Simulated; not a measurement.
**Geometry relaxation, with input and output: CH2BNSe**

- system: CH2BNSe
- method: RKS PBE0-D4/def2-TZVP

Figures and captions count atoms from 1; the log counts them from 0 in places.

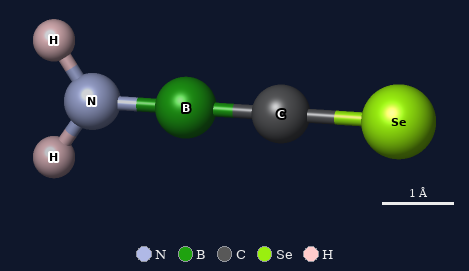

Fig. 1: The starting structure (ball-and-stick view, seen at a tilt). Bond lengths as drawn: B–C 1.40 Å, B–N 1.37 Å, C–Se 1.73 Å and H–N 1.03 Å.

**The input**
```yaml
crystal:
  periodic: [false, false, false]
  atoms:
    - {symbol: N, position_ang: [-0.204879, 1.229958, 0.106849]}
    - {symbol: B, position_ang: [0.021866, -0.118493, -0.011787]}
    - {symbol: C, position_ang: [0.253484, -1.492017, -0.133311]}
    - {symbol: Se, position_ang: [0.540379, -3.189852, -0.283852]}
    - {symbol: H, position_ang: [0.204967, 1.810821, 0.845441]}
    - {symbol: H, position_ang: [-0.815818, 1.759582, -0.523340]}
basis:
  gaussian: {orbitals: def2-TZVP}
hamiltonian: {xc: pbe0, dispersion: d4}
relax: {f_tol: 0.005, max_steps: 200}
```

Run as:
```bash
dft run in.yaml --threads 2 --pin off --events-out ev --progress --plain --max-ram 4352MiB
```

**Output**
```
Functional definition: PBE0
  name "PBE0"
  cite "Adamo & Barone, J. Chem. Phys. 110, 6158 (1999) doi:10.1063/1.478522"
  cite "Perdew, Burke & Ernzerhof, Phys. Rev. Lett. 77, 3865 (1996) doi:10.1103/PhysRevLett.77.3865"
  parent pbe
  parameter a = 0.25
  parameter kappa = 0.804
  parameter beta = 0.06672455060314922
  exchange = (1 - a)*pbe_x(kappa = kappa, mu = beta*pi^2/3) + a*exact_x
  correlation = pbe_c(beta = beta)
1004 factors; their error is unknown
mean field evaluation 1: about -68559.8561 eV, gradient 7.5e1 eV
mean field evaluation 2: about -68534.0316 eV, gradient 1.2e2 eV
mean field evaluation 4: about -68572.3824 eV, gradient 1.3e1 eV
mean field evaluation 8: about -68572.7760 eV, gradient 6.8e-2 eV
mean field evaluation 16: about -68573.1993 eV, gradient 2.3e-4 eV
mean field -68573.19930877 eV, -2520.0185940134 hartree, gradient 4.3e-5 eV, S^2 0.000000; 2 other end points of the search recorded, 0 dependent functions left out
the calculation of the forces begins
reference -68573.19933605 eV, -2520.0185950158 hartree; 27, 27 occupied and 126, 126 virtual orbitals, 1004 factors
relax step   1: F+E_penalty+E_count = -68573.29769854 eV  Δ(F+E_penalty+E_count) = +0.000e0 eV  max|allowed force component| = 7.372e-1 eV/Å  Δτ_max = 0.0000 Å  (55 SCF iters, accepted)
these checks for a lower state are left out or cut short: starts, cluster_reference, orbital_swaps, neighbouring_geometries, increment
1004 factors; their error is unknown
mean field evaluation 32: about -68573.2194 eV, gradient 3.2e-3 eV
mean field -68573.21942391 eV, -2520.0193332311 hartree, gradient 1.4e-5 eV, S^2 0.000000; 0 other end points of the search recorded, 0 dependent functions left out
the calculation of the forces begins
reference -68573.21945111 eV, -2520.0193342309 hartree; 27, 27 occupied and 126, 126 virtual orbitals, 1004 factors
relax step   2: F+E_penalty+E_count = -68573.31844695 eV  Δ(F+E_penalty+E_count) = -2.075e-2 eV  max|allowed force component| = 3.625e-1 eV/Å  Δτ_max = 0.0546 Å  (37 SCF iters, accepted)
these checks for a lower state are left out or cut short: starts, cluster_reference, orbital_swaps, neighbouring_geometries, increment
1004 factors; their error is unknown
mean field -68573.22820877 eV, -2520.0196560688 hartree, gradient 1.2e-5 eV, S^2 0.000000; 0 other end points of the search recorded, 0 dependent functions left out
the calculation of the forces begins
reference -68573.22823596 eV, -2520.0196570680 hartree; 27, 27 occupied and 126, 126 virtual orbitals, 1004 factors
relax step   3: F+E_penalty+E_count = -68573.32748473 eV  Δ(F+E_penalty+E_count) = -9.038e-3 eV  max|allowed force component| = 4.747e-1 eV/Å  Δτ_max = 0.0433 Å  (36 SCF iters, accepted)
these checks for a lower state are left out or cut short: starts, cluster_reference, orbital_swaps, neighbouring_geometries, increment
1004 factors; their error is unknown
mean field -68573.22221622 eV, -2520.0194358468 hartree, gradient 1.3e-5 eV, S^2 0.000000; 0 other end points of the search recorded, 0 dependent functions left out
the calculation of the forces begins
reference -68573.22224331 eV, -2520.0194368421 hartree; 27, 27 occupied and 126, 126 virtual orbitals, 1004 factors
relax step   4: F+E_penalty+E_count = -68573.32149518 eV  Δ(F+E_penalty+E_count) = +5.990e-3 eV  max|allowed force component| = 9.159e-1 eV/Å  Δτ_max = 0.0206 Å  (37 SCF iters, rejected (line search))
these checks for a lower state are left out or cut short: starts, cluster_reference, orbital_swaps, neighbouring_geometries, increment
1004 factors; their error is unknown
mean field -68573.23101631 eV, -2520.0197592439 hartree, gradient 1.3e-5 eV, S^2 0.000000; 0 other end points of the search recorded, 0 dependent functions left out
the calculation of the forces begins
reference -68573.23104346 eV, -2520.0197602418 hartree; 27, 27 occupied and 126, 126 virtual orbitals, 1004 factors
relax step   5: F+E_penalty+E_count = -68573.33031744 eV  Δ(F+E_penalty+E_count) = -2.833e-3 eV  max|allowed force component| = 1.086e-1 eV/Å  Δτ_max = 0.0076 Å  (39 SCF iters, accepted)
these checks for a lower state are left out or cut short: starts, cluster_reference, orbital_swaps, neighbouring_geometries, increment
1004 factors; their error is unknown
mean field -68573.23151283 eV, -2520.0197774909 hartree, gradient 1.3e-5 eV, S^2 0.000000; 0 other end points of the search recorded, 0 dependent functions left out
the calculation of the forces begins
reference -68573.23153999 eV, -2520.0197784888 hartree; 27, 27 occupied and 126, 126 virtual orbitals, 1004 factors
relax step   6: F+E_penalty+E_count = -68573.33076975 eV  Δ(F+E_penalty+E_count) = -4.523e-4 eV  max|allowed force component| = 1.444e-2 eV/Å  Δτ_max = 0.0049 Å  (40 SCF iters, accepted)
these checks for a lower state are left out or cut short: starts, cluster_reference, orbital_swaps, neighbouring_geometries, increment
1004 factors; their error is unknown
mean field evaluation 64: about -68572.8078 eV, gradient 2.0e-4 eV
mean field -68573.23151590 eV, -2520.0197776037 hartree, gradient 1.3e-5 eV, S^2 0.000000; 0 other end points of the search recorded, 0 dependent functions left out
the calculation of the forces begins
reference -68573.23154306 eV, -2520.0197786016 hartree; 27, 27 occupied and 126, 126 virtual orbitals, 1004 factors
relax step   7: F+E_penalty+E_count = -68573.33077606 eV  Δ(F+E_penalty+E_count) = -6.314e-6 eV  max|allowed force component| = 6.572e-4 eV/Å  Δτ_max = 0.0009 Å  (40 SCF iters, accepted)
1004 factors; their error is unknown
mean field evaluation 96: about -68573.2315 eV, gradient 2.8e-5 eV
```

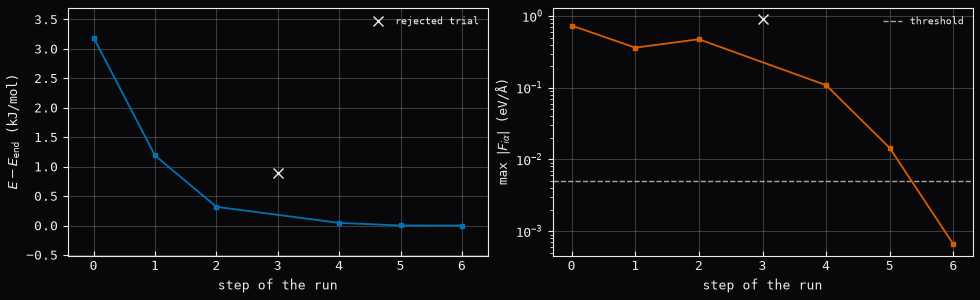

Fig. 2: Progress of the relaxation, step by step (the first geometry is step 0 here and step 1 in the log).

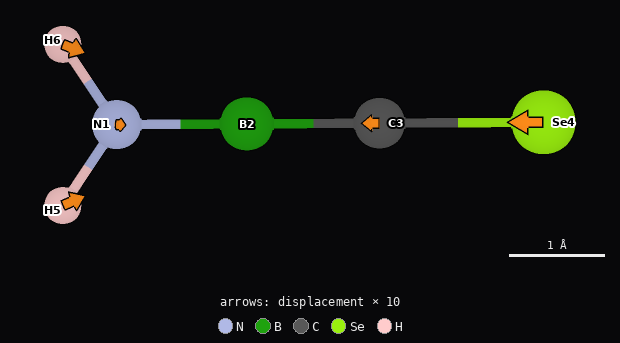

Fig. 3: The starting structure with the displacements as orange arrows, magnified 10 times (ball-and-stick view, seen on its broad side). The two geometries are laid on each other by the best rigid fit. The largest move after the best rigid fit is that of Se4, 0.039 Å. By element the largest moves are Se 0.039 Å, H 0.027 Å, C 0.020 Å, N 0.011 Å, B 0.003 Å. Distances before and after: C3–Se4 1.728 → 1.709 Å, B2–C3 1.398 → 1.379 Å, N1–H5 1.025 → 1.008 Å, N1–B2 1.373 → 1.361 Å. The energy falls by 3.19 kJ/mol in 6 geometry steps. Largest force component: 0.74 eV/Å at the start, 0.00066 eV/Å at the end. The line search rejected the trial step at point 3 (counted from 0) and went back. (Atoms are counted from 1 in the order of the input.)

```
mean field -68573.23151590 eV, -2520.0197776037 hartree, gradient 1.3e-5 eV, S^2 0.000000; 3 other end points of the search recorded, 0 dependent functions left out
the calculation of the forces begins
reference -68573.23154306 eV, -2520.0197786016 hartree; 27, 27 occupied and 126, 126 virtual orbitals, 1004 factors
Total energy: -68573.33080322 eV, -2520.0234263453 hartree
Atom 0 at    -0.206894     1.218832     0.108760 Å, force     0.000016     0.000380    -0.000014 eV/Å
Atom 1 at     0.019910    -0.117613    -0.010413 Å, force    -0.000052    -0.000657     0.000009 eV/Å
Atom 2 at     0.249819    -1.472399    -0.131300 Å, force     0.000226     0.000360    -0.000145 eV/Å
Atom 3 at     0.534917    -3.150900    -0.281209 Å, force    -0.000108    -0.000158     0.000083 eV/Å
Atom 4 at     0.205273     1.786320     0.833090 Å, force    -0.000008     0.000035     0.000076 eV/Å
Atom 5 at    -0.803025     1.735759    -0.518929 Å, force    -0.000073     0.000040    -0.000009 eV/Å
Dipole moment:    -0.140492     0.827920     0.073835 e Å
```

**Trajectory as extended XYZ (Å, eV, eV/Å), 7 frames, from step=1 to step=7**
```
6
Properties=species:S:1:pos:R:3:forces:R:3 step=1 energy=-68573.29770
N    -0.2049    1.2300    0.1068   -0.0685   0.2447   0.0421
B     0.0219   -0.1185   -0.0118    0.0512  -0.2883  -0.0276
C     0.2535   -1.4920   -0.1333   -0.0285   0.1834   0.0145
Se    0.5404   -3.1899   -0.2839   -0.1251   0.7372   0.0658
H     0.2050    1.8108    0.8454   -0.2600  -0.4559  -0.5106
H    -0.8158    1.7596   -0.5233    0.4308  -0.4211   0.4158
6
Properties=species:S:1:pos:R:3:forces:R:3 step=2 energy=-68573.31845
N    -0.2456    1.2111    0.1379    0.1701   0.3625  -0.1403
B    -0.0012   -0.1237    0.0056   -0.0032  -0.0768   0.0051
C     0.2463   -1.4783   -0.1284   -0.0178  -0.0411   0.0149
Se    0.5523   -3.1580   -0.2939   -0.0410   0.2438   0.0214
H     0.2292    1.7998    0.8167   -0.1990  -0.2515  -0.1450
H    -0.7809    1.7491   -0.5378    0.0910  -0.2369   0.2438
6
Properties=species:S:1:pos:R:3:forces:R:3 step=3 energy=-68573.32749
N    -0.2110    1.2130    0.1120   -0.0511   0.4747   0.0205
B     0.0179   -0.1218   -0.0087   -0.0208   0.1030   0.0115
C     0.2494   -1.4736   -0.1309    0.0173  -0.1143  -0.0086
Se    0.5371   -3.1511   -0.2829    0.0026  -0.0146  -0.0014
H     0.2091    1.7922    0.8335   -0.1267  -0.2320  -0.2157
H    -0.8025    1.7414   -0.5230    0.1786  -0.2167   0.1937
6
Properties=species:S:1:pos:R:3:forces:R:3 step=4 energy=-68573.32149 accepted=F
N    -0.2089    1.2317    0.1098    0.1536  -0.9159  -0.0803
B     0.0189   -0.1149   -0.0098   -0.0677   0.4115   0.0351
C     0.2489   -1.4688   -0.1308   -0.0153   0.0876   0.0082
Se    0.5342   -3.1443   -0.2809    0.0201  -0.1199  -0.0105
H     0.2144    1.7738    0.8410   -0.0379   0.2687   0.0338
H    -0.8075    1.7225   -0.5293   -0.0528   0.2680   0.0137
6
Properties=species:S:1:pos:R:3:forces:R:3 step=5 energy=-68573.33032
N    -0.2087    1.2189    0.1101    0.0061   0.0120  -0.0050
B     0.0185   -0.1182   -0.0093   -0.0184   0.1086   0.0096
C     0.2490   -1.4711   -0.1308    0.0059  -0.0407  -0.0028
Se    0.5356   -3.1482   -0.2818    0.0073  -0.0445  -0.0038
H     0.2092    1.7847    0.8350   -0.0591  -0.0206  -0.0775
H    -0.8037    1.7339   -0.5232    0.0580  -0.0147   0.0796
6
Properties=species:S:1:pos:R:3:forces:R:3 step=6 energy=-68573.33077
N    -0.2068    1.2189    0.1087    0.0012  -0.0144  -0.0004
B     0.0193   -0.1180   -0.0099   -0.0006   0.0143  -0.0002
C     0.2495   -1.4728   -0.1310   -0.0021   0.0109   0.0012
Se    0.5354   -3.1509   -0.2816    0.0010  -0.0083  -0.0004
H     0.2053    1.7867    0.8327    0.0029  -0.0011   0.0035
H    -0.8027    1.7361   -0.5189   -0.0025  -0.0014  -0.0037
6
Properties=species:S:1:pos:R:3:forces:R:3 step=7 energy=-68573.33078
N    -0.2069    1.2188    0.1088    0.0000   0.0004   0.0000
B     0.0199   -0.1176   -0.0104   -0.0001  -0.0007   0.0000
C     0.2498   -1.4724   -0.1313    0.0002   0.0004  -0.0001
Se    0.5349   -3.1509   -0.2812   -0.0001  -0.0002   0.0001
H     0.2053    1.7863    0.8331    0.0000   0.0000   0.0001
H    -0.8030    1.7358   -0.5189   -0.0001   0.0000   0.0000
```

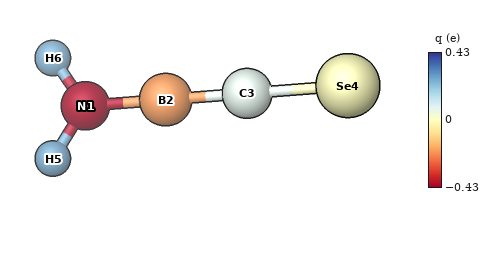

Fig. 4: Mulliken charges, as the colour of each atom (ball-and-stick view, seen at a tilt; atoms are numbered from 1 in the order of the input). By element: N −0.41, B −0.20, C +0.07, Se 0.00 and H +0.27 e.

**Summary**

```json
{"quantity": "outcome", "value": "converged"}
{"quantity": "total energy", "value": "−68573.3308 eV"}
{"quantity": "mean-field energy", "value": "−68573.2315 eV"}
{"quantity": "dispersion energy", "value": "−0.0993 eV"}
{"quantity": "SCF solution under orbital rotations", "value": "stable"}
{"quantity": "largest force (length of the vector) at the end", "value": "0.001 eV/Å"}
{"quantity": "dipole moment", "value": "4.05 D"}
{"quantity": "hardware", "value": "2 threads of Arm Neoverse V2, 23 GiB of memory available, shared host"}
{"quantity": "wall time", "value": "25 s (CPU time 47 s)"}
{"quantity": "peak memory", "value": "0.32 GiB"}
```
